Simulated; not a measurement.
# How the atoms of CdAs₂ vibrate

CdAs₂ in the tetragonal space group I4₁22, a = 7.770 Å and c = 4.642 Å. The arrows show how the atoms move in three of the vibrations at the zone centre; half a period later all arrows turn round. Modes computed with PBEsol+D3(BJ) by linear response, at the computed lattice constants.

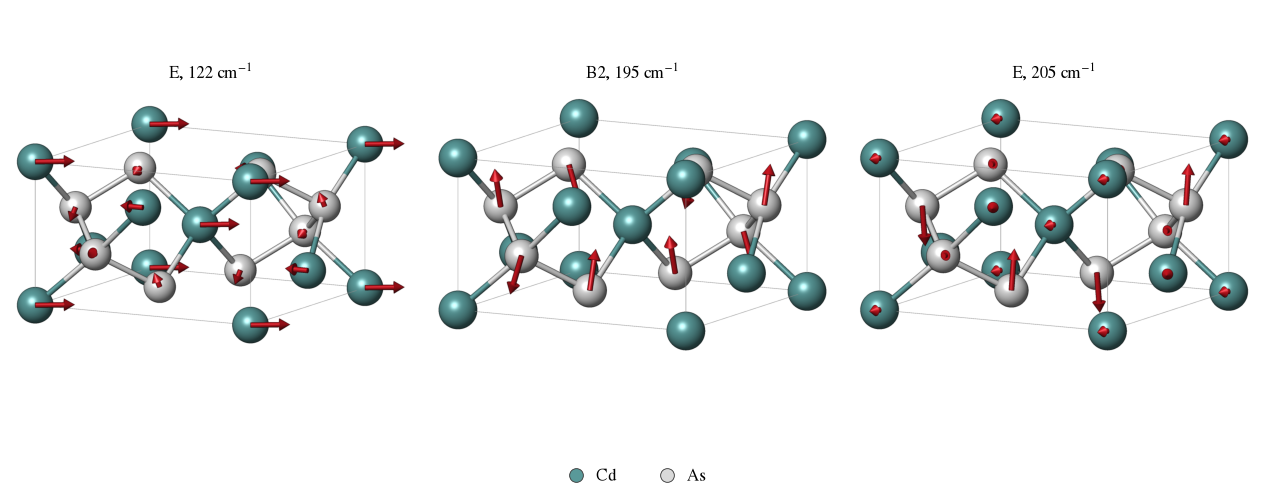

The E mode at 122 cm⁻¹ is twofold, so the motion can also point elsewhere; in it Cd has 79 % of the kinetic energy. The B2 mode at 195 cm⁻¹: the Cd atoms stay at rest and the As atoms move. The E mode at 205 cm⁻¹ is twofold, so the motion can also point elsewhere; in it As has 87 % of the kinetic energy.

Cost of the run (DFPT phonons, PBEsol+D3(BJ), CdAs2, 6 atoms, k-mesh 8×8×8, cutoff 420 eV): 4.4 min of wall time on 8 threads of Arm Neoverse V1, shared host.
